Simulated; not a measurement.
**Charge state −1 of Mo_Ga in GaN (F-43m)**

One charge state (−1) of a substitutional impurity in GaN (F-43m), run in a cell of 54 host atoms with 1 Ga taken out and 1 Mo put in.

Calculated with an electronic-structure code; plane-wave PAW DFT, r2SCAN; relaxation and single points of a defect supercell at fixed charge in a uniform background.

## 1. Starting point

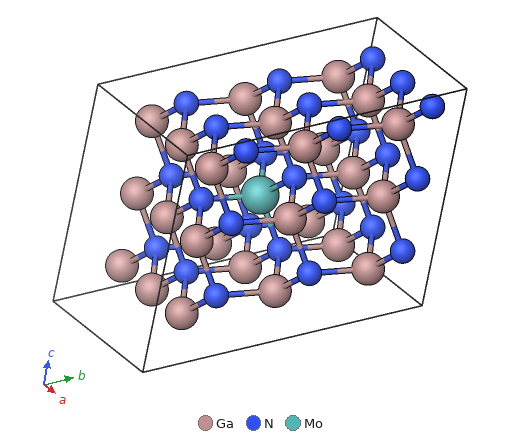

Start, viewed slightly off an axis; gallium pink, nitrogen blue, molybdenum teal.

The cell holds 54 atoms: 26 Ga, 27 N and 1 Mo. Its edges and angles: a = 9.542 Å, b = 9.542 Å, c = 9.542 Å, α = 60.0°, β = 60.0°, γ = 60.0°. It derives from GaN (space group F-43m). Nearest the centre at fractional (0.333, 0.667, 0.667): Mo35 at 0.00 Å, N30 at 1.95 Å, N18 at 1.95 Å, N34 at 1.95 Å, N36 at 1.95 Å, Ga33 at 3.18 Å, Ga17 at 3.18 Å, Ga29 at 3.18 Å. The cell carries charge −1.

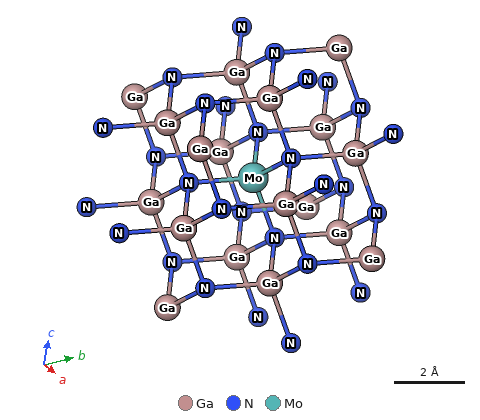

The atoms within 5 Å of the centre.

Structure file:

```xyz
54
Lattice="0.0000 6.7473 6.7473 6.7473 0.0000 6.7473 6.7473 6.7473 0.0000" Properties=species:S:1:pos:R:3 pbc="T T T"
Ga    0.0000    0.0000    0.0000
N     1.1245    1.1245    1.1245
Ga    2.2491    2.2491    0.0000
N     3.3736    3.3736    1.1245
Ga    4.4982    4.4982    0.0000
N     5.6227    5.6227    1.1245
Ga    2.2491    0.0000    2.2491
N     3.3736    1.1245    3.3736
Ga    4.4982    2.2491    2.2491
N     5.6227    3.3736    3.3736
Ga    6.7473    4.4982    2.2491
N     7.8718    5.6227    3.3736
Ga    4.4982    0.0000    4.4982
N     5.6227    1.1245    5.6227
Ga    6.7473    2.2491    4.4982
N     7.8718    3.3736    5.6227
Ga    8.9964    4.4982    4.4982
N    10.1209    5.6227    5.6227
Ga    0.0000    2.2491    2.2491
N     1.1245    3.3736    3.3736
Ga    2.2491    4.4982    2.2491
N     3.3736    5.6227    3.3736
Ga    4.4982    6.7473    2.2491
N     5.6227    7.8718    3.3736
Ga    2.2491    2.2491    4.4982
N     3.3736    3.3736    5.6227
Ga    4.4982    4.4982    4.4982
N     5.6227    5.6227    5.6227
Ga    6.7473    6.7473    4.4982
N     7.8718    7.8718    5.6227
Ga    4.4982    2.2491    6.7473
N     5.6227    3.3736    7.8718
Ga    6.7473    4.4982    6.7473
N     7.8718    5.6227    7.8718
Mo    8.9964    6.7473    6.7473
N    10.1209    7.8718    7.8718
Ga    0.0000    4.4982    4.4982
N     1.1245    5.6227    5.6227
Ga    2.2491    6.7473    4.4982
N     3.3736    7.8718    5.6227
Ga    4.4982    8.9964    4.4982
N     5.6227   10.1209    5.6227
Ga    2.2491    4.4982    6.7473
N     3.3736    5.6227    7.8718
Ga    4.4982    6.7473    6.7473
N     5.6227    7.8718    7.8718
Ga    6.7473    8.9964    6.7473
N     7.8718   10.1209    7.8718
Ga    4.4982    4.4982    8.9964
N     5.6227    5.6227   10.1209
Ga    6.7473    6.7473    8.9964
N     7.8718    7.8718   10.1209
Ga    8.9964    8.9964    8.9964
N    10.1209   10.1209   10.1209
```

Known beforehand: the electronic dielectric constant, 6.00, and the static one, 10.56, computed on the host (DFPT, PBEsol, on the r2SCAN cell), and a cell off the functional's own equilibrium shifts the ionic part.

The cell's shortest repeat is 9.5 Å.

## 2. Geometry, r2SCAN

Each atom starts 0.05 Å or so off its site in a random direction: a symmetric start keeps its symmetry, and would miss off-centre moves and Jahn–Teller distortions. Forces are taken on a 2×2×2 shifted mesh. The cell holds 1 electron more than the neutral one, with a uniform background that keeps it neutral on the whole.

Contents of qm1.relax/input.yaml:

```yaml
crystal:
  lattice:
    - [0.0, 6.74729083, 6.74729083]
    - [6.74729083, 0.0, 6.74729083]
    - [6.74729083, 6.74729083, 0.0]
  atoms:
    - { symbol: Ga, position: [0.0, 0.0, 0.0] }
    - { symbol: "N", position: [0.08333333, 0.08333333, 0.08333333] }
    - { symbol: Ga, position: [0.0, 0.0, 0.33333333] }
    - { symbol: "N", position: [0.08333333, 0.08333333, 0.41666667] }
    - { symbol: Ga, position: [0.0, 0.0, 0.66666667] }
    - { symbol: "N", position: [0.08333333, 0.08333333, 0.75] }
    - { symbol: Ga, position: [0.0, 0.33333333, 0.0] }
    - { symbol: "N", position: [0.08333333, 0.41666667, 0.08333333] }
    - { symbol: Ga, position: [0.0, 0.33333333, 0.33333333] }
    - { symbol: "N", position: [0.08333333, 0.41666667, 0.41666667] }
    - { symbol: Ga, position: [0.0, 0.33333333, 0.66666667] }
    - { symbol: "N", position: [0.08333333, 0.41666667, 0.75] }
    - { symbol: Ga, position: [0.0, 0.66666667, 0.0] }
    - { symbol: "N", position: [0.08333333, 0.75, 0.08333333] }
    - { symbol: Ga, position: [0.0, 0.66666667, 0.33333333] }
    - { symbol: "N", position: [0.08333333, 0.75, 0.41666667] }
    - { symbol: Ga, position: [0.0, 0.66666667, 0.66666667] }
    - { symbol: "N", position: [0.08333333, 0.75, 0.75] }
    - { symbol: Ga, position: [0.33333333, 0.0, 0.0] }
    - { symbol: "N", position: [0.41666667, 0.08333333, 0.08333333] }
    - { symbol: Ga, position: [0.33333333, 0.0, 0.33333333] }
    - { symbol: "N", position: [0.41666667, 0.08333333, 0.41666667] }
    - { symbol: Ga, position: [0.33333333, 0.0, 0.66666667] }
    - { symbol: "N", position: [0.41666667, 0.08333333, 0.75] }
    - { symbol: Ga, position: [0.33333333, 0.33333333, 0.0] }
    - { symbol: "N", position: [0.41666667, 0.41666667, 0.08333333] }
    - { symbol: Ga, position: [0.33333333, 0.33333333, 0.33333333] }
    - { symbol: "N", position: [0.41666667, 0.41666667, 0.41666667] }
    - { symbol: Ga, position: [0.33333333, 0.33333333, 0.66666667] }
    - { symbol: "N", position: [0.41666667, 0.41666667, 0.75] }
    - { symbol: Ga, position: [0.33333333, 0.66666667, 0.0] }
    - { symbol: "N", position: [0.41666667, 0.75, 0.08333333] }
    - { symbol: Ga, position: [0.33333333, 0.66666667, 0.33333333] }
    - { symbol: "N", position: [0.41666667, 0.75, 0.41666667] }
    - { symbol: Mo, position: [0.33333333, 0.66666667, 0.66666667] }
    - { symbol: "N", position: [0.41666667, 0.75, 0.75] }
    - { symbol: Ga, position: [0.66666667, 0.0, 0.0] }
    - { symbol: "N", position: [0.75, 0.08333333, 0.08333333] }
    - { symbol: Ga, position: [0.66666667, 0.0, 0.33333333] }
    - { symbol: "N", position: [0.75, 0.08333333, 0.41666667] }
    - { symbol: Ga, position: [0.66666667, 0.0, 0.66666667] }
    - { symbol: "N", position: [0.75, 0.08333333, 0.75] }
    - { symbol: Ga, position: [0.66666667, 0.33333333, 0.0] }
    - { symbol: "N", position: [0.75, 0.41666667, 0.08333333] }
    - { symbol: Ga, position: [0.66666667, 0.33333333, 0.33333333] }
    - { symbol: "N", position: [0.75, 0.41666667, 0.41666667] }
    - { symbol: Ga, position: [0.66666667, 0.33333333, 0.66666667] }
    - { symbol: "N", position: [0.75, 0.41666667, 0.75] }
    - { symbol: Ga, position: [0.66666667, 0.66666667, 0.0] }
    - { symbol: "N", position: [0.75, 0.75, 0.08333333] }
    - { symbol: Ga, position: [0.66666667, 0.66666667, 0.33333333] }
    - { symbol: "N", position: [0.75, 0.75, 0.41666667] }
    - { symbol: Ga, position: [0.66666667, 0.66666667, 0.66666667] }
    - { symbol: "N", position: [0.75, 0.75, 0.75] }
  host:
    repeats: [3, 3, 3]
    atoms:
      - { symbol: Ga, position: [0.0, 0.0, 0.0] }
      - { symbol: "N", position: [0.25, 0.25, 0.25] }
total_charge: -1
basis:
  ecutwfc: 500
  xc_grid: 2
hamiltonian:
  xc: r2scan
  pseudopotentials: { kind: paw, paw: { folder: soft_1 } }
kpoints:
  mp_grid: { grid: [2, 2, 2], shift: [0.5, 0.5, 0.5] }
scf:
  occupations: { method: fixed }
  max_iter: 60
output:
  forces: true
  charged_corrections:
    epsilon: 6.0
    static_epsilon: 10.56
    defect_position: [0.333333, 0.666667, 0.666667]
relax:
  f_tol: 0.02
  max_steps: 80
  random_displacement: { amplitude: 0.05, seed: 3285 }
checkpoint:
  write: "../qm1.relax.run"
  compress: false
  write_wavefunctions: true
  write_every: 100000
```

The run is started by

```bash
$ dft run input.yaml --threads 8 --pin off --max-ram 15073MiB --backend cpu --events-out ev --progress --plain --runs-dir out
```

Numbers of over 12 decimals in the logs are rounded to 6 here.

The log of the run:

```text
[... repeated set-up lines and file paths are left out, and long positions are rounded to six places ...]
Engine: dft, aarch64-unknown-linux-gnu
Pseudopotentials: kind: paw
Pseudopotential: Ga, paw, valence charge 13, recommended cutoff 500 eV (meta_gga), soft_1/Ga.paw
Pseudopotential: N, paw, valence charge 5, recommended cutoff 500 eV (meta_gga), soft_1/N.paw
Pseudopotential: Mo, paw, valence charge 14, recommended cutoff 500 eV (meta_gga), soft_1/Mo.paw
Functional definition: r2SCAN
  parameter k0 = 0.174
  parameter k1 = 0.065
  parameter a1 = 4.9479
  exchange = r2scan_x(k0 = k0, k1 = k1, a1 = a1)
  correlation = r2scan_c
Crystal: 54 atoms, lattice volume = 614.353 Å³
Basis set: ecut = 500 eV, 15593 PW (Γ), exchange–correlation on 144×144×144 points (8 copies of the dense FFT grid, shifted against one another)
Bands: 298, of which v1, the nominal top of the filled ones, is band 244 counted from 1 (243 counted from 0)
Symmetry: 1 space group operations
k-points: 4 of 8 (time reversal used)
Non-local potential: Ga, projectors of the file, l = 0: 2, l = 1: 2, l = 2: 3, l = 3: 1
Non-local potential: N, projectors of the file, l = 0: 2, l = 1: 2, l = 2: 1
Non-local potential: Mo, projectors of the file, l = 0: 3, l = 1: 2, l = 2: 2, l = 3: 1
PAW form: soft (Blöchl's): semilocal exchange-correlation on the pseudo side does not see the compensation charge
PAW frozen core: Ga, regenerated for the run's functional (the file was generated under x = pbe(κ = 0.804, μ = 0.219515), c = pbe(β = 0.066725))
PAW frozen core: N, regenerated for the run's functional (the file was generated under x = pbe(κ = 0.804, μ = 0.219515), c = pbe(β = 0.066725))
PAW frozen core: Mo, regenerated for the run's functional (the file was generated under x = pbe(κ = 0.804, μ = 0.219515), c = pbe(β = 0.066725))
PAW one-centre angular grid: Ga, 590 points (default); XC on 160 Gauss nodes
PAW one-centre angular grid: N, 302 points (default); XC on 160 Gauss nodes
PAW one-centre angular grid: Mo, 590 points (default); XC on 160 Gauss nodes
Initial density: superposition of atomic densities (chi_scale 0.1, normalization cell, long waves kept (reshape's long-wave potential 0.12 eV rms))
Initial wavefunctions: pseudopotential atomic-orbital guess
Functional: x = r2scan, c = r2scan; τ floored in thin density (d = 2e-4 eV/Å³)
SCF iter   1: F=—  HF=-113936.475274 eV  |F-HF|=—  |Δ(HF+E_count)|=         —  Δρ=1.21e-1  dr2=1.14e2  dr2_τ=9.79e0  ethr=3.10e-3  ⟨swp⟩=4.8  Hψ=3170  notcnv=0  defer=206
preconditioner: auto → Resta (q_TF=auto, 2.626 Å⁻¹)  ε∞=4.5  [insulator: Δε(μ)=0.003 eV  Ē_g=17.479 eV  n_scr=168 (ndim 8)  ℏωp=32.8 eV  f_vac=0.000  ε∞_Penn≈4.5]
SCF iter   2: F=—  HF=-113924.600171 eV  |F-HF|=—  |Δ(HF+E_count)|=    1.19e1  Δρ=6.91e-2  dr2=4.13e1  dr2_τ=6.39e0  ethr=3.10e-3  ⟨swp⟩=3.0  Hψ=2317  notcnv=0  defer=205
SCF iter   3: F=—  HF=-113920.611696 eV  |F-HF|=—  |Δ(HF+E_count)|=    3.99e0  Δρ=3.53e-2  dr2=4.56e0  dr2_τ=4.16e-1  ethr=3.10e-3  ⟨swp⟩=3.0  Hψ=2328  notcnv=0  defer=201
SCF iter   4: F=—  HF=-113921.200591 eV  |F-HF|=—  |Δ(HF+E_count)|=   5.89e-1  Δρ=2.13e-2  dr2=7.33e0  dr2_τ=2.36e-1  ethr=9.35e-4  ⟨swp⟩=2.0  Hψ=1383  notcnv=0  defer=206
SCF iter   5: F=—  HF=-113921.291498 eV  |F-HF|=—  |Δ(HF+E_count)|=   9.09e-2  Δρ=1.35e-2  dr2=2.74e0  dr2_τ=1.43e-1  ethr=9.35e-4  ⟨swp⟩=2.2  Hψ=2290  notcnv=0  defer=205
SCF iter   6: F=—  HF=-113921.099739 eV  |F-HF|=—  |Δ(HF+E_count)|=   1.92e-1  Δρ=8.68e-3  dr2=1.11e0  dr2_τ=1.26e-2  ethr=5.61e-4  ⟨swp⟩=2.0  Hψ=1318  notcnv=0  defer=208
SCF iter   7: F=—  HF=-113920.998952 eV  |F-HF|=—  |Δ(HF+E_count)|=   1.01e-1  Δρ=6.99e-3  dr2=3.63e-1  dr2_τ=1.72e-2  ethr=2.28e-4  ⟨swp⟩=2.2  Hψ=1063  notcnv=0  defer=208
SCF iter   8: F=—  HF=-113920.962372 eV  |F-HF|=—  |Δ(HF+E_count)|=   3.66e-2  Δρ=2.68e-3  dr2=4.14e-2  dr2_τ=2.38e-3  ethr=7.43e-5  ⟨swp⟩=2.0  Hψ=1319  notcnv=0  defer=208
SCF iter   9: F=—  HF=-113920.965291 eV  |F-HF|=—  |Δ(HF+E_count)|=   2.92e-3  Δρ=3.96e-3  dr2=5.69e-2  dr2_τ=6.30e-3  ethr=8.47e-6  ⟨swp⟩=2.2  Hψ=1986  notcnv=0  defer=208
SCF iter  10: F=—  HF=-113920.960555 eV  |F-HF|=—  |Δ(HF+E_count)|=   4.74e-3  Δρ=2.01e-3  dr2=1.45e-2  dr2_τ=9.23e-4  ethr=8.47e-6  ⟨swp⟩=2.0  Hψ=1980  notcnv=0  defer=208
SCF iter  11: F=—  HF=-113920.965765 eV  |F-HF|=—  |Δ(HF+E_count)|=   5.21e-3  Δρ=4.85e-3  dr2=7.88e-2  dr2_τ=6.32e-3  ethr=2.98e-6  ⟨swp⟩=2.0  Hψ=1984  notcnv=0  defer=208  recentre
SCF iter  12: F=—  HF=-113920.960777 eV  |F-HF|=—  |Δ(HF+E_count)|=   4.99e-3  Δρ=2.36e-3  dr2=1.88e-2  dr2_τ=1.64e-3  ethr=2.98e-6  ⟨swp⟩=2.0  Hψ=1982  notcnv=0  defer=206
SCF iter  13: F=—  HF=-113920.960105 eV  |F-HF|=—  |Δ(HF+E_count)|=   6.72e-4  Δρ=6.01e-4  dr2=1.24e-3  dr2_τ=2.69e-4  ethr=2.98e-6  ⟨swp⟩=1.5  Hψ=1002  notcnv=0  defer=197
SCF iter  14: F=—  HF=-113920.960291 eV  |F-HF|=—  |Δ(HF+E_count)|=   1.86e-4  Δρ=1.36e-3  dr2=6.09e-3  dr2_τ=5.22e-4  ethr=2.54e-7  ⟨swp⟩=2.0  Hψ=2164  notcnv=0  defer=192
SCF iter  15: F=—  HF=-113920.960197 eV  |F-HF|=—  |Δ(HF+E_count)|=   9.35e-5  Δρ=1.07e-3  dr2=3.80e-3  dr2_τ=1.07e-4  ethr=2.54e-7  ⟨swp⟩=2.0  Hψ=1246  notcnv=0  defer=192
[...]
relax step   6: F+E_penalty+E_count = -113922.51772419 eV  Δ(F+E_penalty+E_count) = -1.185e-2 eV  max|allowed force component| = 7.993e-2 eV/Å  Δτ_max = 0.0835 Å  (7 SCF iters, dr2 threshold 1.88e-5 eV, accepted)
relax step   7: F+E_penalty+E_count = -113922.48789390 eV  Δ(F+E_penalty+E_count) = +2.983e-2 eV  max|allowed force component| = 8.741e-1 eV/Å  Δτ_max = 0.1058 Å  (9 SCF iters, rejected (line search))
relax step   8: F+E_penalty+E_count = -113922.52199536 eV  Δ(F+E_penalty+E_count) = -4.271e-3 eV  max|allowed force component| = 5.724e-2 eV/Å  Δτ_max = 0.0314 Å  (9 SCF iters, accepted)
relax step   9: F+E_penalty+E_count = -113922.52247104 eV  Δ(F+E_penalty+E_count) = -4.757e-4 eV  max|allowed force component| = 6.161e-2 eV/Å  Δτ_max = 0.0322 Å  (8 SCF iters, accepted)
relax step  10: F+E_penalty+E_count = -113922.52254422 eV  Δ(F+E_penalty+E_count) = -7.318e-5 eV  max|allowed force component| = 2.300e-2 eV/Å  Δτ_max = 0.0117 Å  (5 SCF iters, dr2 threshold 1.95e-6 eV, accepted)
[...]
relax step  11: F+E_penalty+E_count = -113922.52274410 eV  Δ(F+E_penalty+E_count) = -1.999e-4 eV  max|allowed force component| = 3.485e-3 eV/Å  Δτ_max = 0.0065 Å  (6 SCF iters, accepted)
NSCF: frozen V_eff on 4 k-points
the band table was solved once a step of the walk had ended and its energy, with any forces and stress, was formed, with the checks that follow a solve (4637 applications of the Hamiltonian). They found nothing against the state; [...]
iter 1 solved again at ethr=1.31e-11 eV; its pass at ethr=3.10e-3 eV (dr2=6.41e-8 eV) is discarded
SCF iter   1: F=—  HF=-113922.522744 eV  |F-HF|=—  |Δ(HF+E_count)|=         —  Δρ=3.67e-6  dr2=6.41e-8  dr2_τ=7.70e-9  ethr=1.31e-11  ⟨swp⟩=1.0  Hψ=3312  notcnv=0
SCF iter   2: F=-113922.522744 eV  HF=-113922.522744 eV  |F-HF|=1.34e-8  |Δ(HF+E_count)|=   1.40e-8  Δρ=2.13e-6  dr2=1.96e-8  dr2_τ=1.34e-9  ethr=1.31e-11  ⟨swp⟩=3.0  Hψ=3160  notcnv=0
SCF 12 converged in 2 iterations: F = -113922.522744 eV  dr2 = 1.96e-8
NSCF: frozen V_eff on 4 k-points
the band table was solved once a step of the walk had ended and its energy, with any forces and stress, was formed, with the checks that follow a solve (3581 applications of the Hamiltonian). They found nothing against the state; [...]
SCF converged after 2 iterations
Free energy (F): -113922.522744 eV
Harris-Foulkes:  -113922.522744 eV  (|F-HF|=1.34e-8)
Internal energy: -113922.522744 eV  (E = F + TS)
E sigma→0 (E₀):  -113922.522744 eV
Fermi energy:    13.015186 eV
--- Per-component energies (eV) ---
  E_band       = -463.157597
  E_kinetic    = 6830.382993
  E_local      = -37809.417493  (includes V_loc(G=0)·N_el)
  E_nonlocal   = -1191.340078
  E_hartree    = 23702.692322
  E_xc         = -3255.292067
  E_vxc        = -3988.066784  (∫ρ·V_xc dr)
  E_paw        = -59032.318757  (= ΣΔE_a)
  E_vpaw       = -11930.783807  (= ΣTr[D̂ρ^β])
  E_aug_tail   = 0.000483  (compensation charges beyond the density's cutoff)
  E_vtau       = 220.682533  (kinetic-family band-sum trace: ∫τ·v_τ [+ j·A + Jᵃ·Aᵃ] dr)
  E_ewald      = -43149.230997
  E_core_change = -17.999150  (= ΣΔE_core)
  E_smearing   = -0.000000  (= −TS)
  E_closure    = 0.000000  (closes the sum)
  E_deformation_potential = -18.327517  (in the stress; not in F)
  Σ components = -113922.522744   (vs F -113922.522744, Δ=0.00e0)
--- Forces (eV/Å), atoms counted from 1 ---
  atom   1  Ga     0.00001236     0.00069551    -0.00043136
  atom   2  N     -0.00014321     0.00001157    -0.00039755
  [... 14 atoms left out ...]
  atom  17  Ga    -0.00106982    -0.00154435    -0.00074346
  atom  18  N     -0.00229142    -0.00007310     0.00105197
  [... 6 atoms left out ...]
  atom  25  Ga    -0.00023572    -0.00009723    -0.00061377
  [... 3 atoms left out ...]
  atom  29  Ga    -0.00046070    -0.00022384     0.00076901
  atom  30  N      0.00216696     0.00062705    -0.00118547
  [... 2 atoms left out ...]
  atom  33  Ga     0.00127307     0.00186126     0.00010485
  atom  34  N      0.00115018    -0.00207181     0.00055373
  atom  35  Mo     0.00183187     0.00104777    -0.00211887
  atom  36  N     -0.00353997     0.00009439     0.00264508
  [... 10 atoms left out ...]
  atom  47  Ga    -0.00018398    -0.00063304    -0.00063290
  [... 7 atoms left out ...]
  max |Σ_I F_I| component: 3.97e-3 eV/Å
--- Charged-cell corrections in eV (Makov–Payne, q = -1.000 e, ε = 10.560) ---
  F (periodic)     = -113922.522744  (uncorrected; the corrections below are reported, never added to it)
  E_corr1          = +0.231646  (monopole, q²α_M/2εL)
  F Makov-Payne    = -113922.291098  (F + E_corr1; no measured alignment; for a localised charge, not one spread in a band: unchecked)
  no potential alignment in this run, which stands beside a crystal: run the host's input off dft write-host-input, and read the two finished runs by dft place-levels (neither reads a slab, a wire or a sheet, whose cell leaves a vacuum)
--- Band table (eV) ---
  k-point 0: bands = ["-50.1619", "-24.0106", "-23.7332", "-23.3711", [... 290 left out ...] "18.9542", "19.0704", "19.1497", "19.2127"]
  k-point 1: bands = ["-50.1619", "-24.0106", "-23.7332", "-23.3711", [... 290 left out ...] "18.6786", "18.9993", "19.0806", "19.1238"]
  [... further k-points left out ...]
--- Relaxed structure (11 steps of the walk, 9 accepted, 0 SCFs on fresh bases) ---
  F+E_penalty+E_count = -113922.52274410 eV   max|allowed force component| = 3.485e-3 eV/Å
  atoms:
    - { symbol: Ga, position: [-0.000521, 0.001068, 0.000257] }
    - { symbol: N, position: [0.083047, 0.084457, 0.083629] }
    [... 14 atoms left out ...]
    - { symbol: Ga, position: [0.001415, 0.668889, 0.668185] }
    - { symbol: N, position: [0.077812, 0.754582, 0.753689] }
    [... 6 atoms left out ...]
    - { symbol: Ga, position: [0.333826, 0.331192, 0.001946] }
    [... 3 atoms left out ...]
    - { symbol: Ga, position: [0.331305, 0.329615, 0.667737] }
    - { symbol: N, position: [0.424788, 0.397828, 0.753958] }
    [... 2 atoms left out ...]
    - { symbol: Ga, position: [0.331272, 0.668388, 0.328545] }
    - { symbol: N, position: [0.424950, 0.755071, 0.396238] }
    - { symbol: Mo, position: [0.347061, 0.652219, 0.649868] }
    - { symbol: N, position: [0.413019, 0.753910, 0.753312] }
    [... 10 atoms left out ...]
    - { symbol: Ga, position: [0.672064, 0.329681, 0.667415] }
    [... 7 atoms left out ...]
```

The job ended after 5.4 min (8 threads of Arm Neoverse V2, shared host; peak memory 5.4 GiB).

(Part 1 of 2 ends here.)

[Logs are printed without paths, hosts, clocks, repeated set-up lines and the standing remarks that a program may print on its own settings, such as how far it seeks lower states.]

[Hosts, paths, dates, database ids (printed as entryN), source tags and the programs' standing remarks are cut or masked in the printed files.]

[A defect's name tells the site on which it was built; relaxed atoms can leave that site.]

[For some hosts the program warned that the k-mesh of the response run may be too coarse for force constants and the static dielectric constant; such warnings are not shown here.]
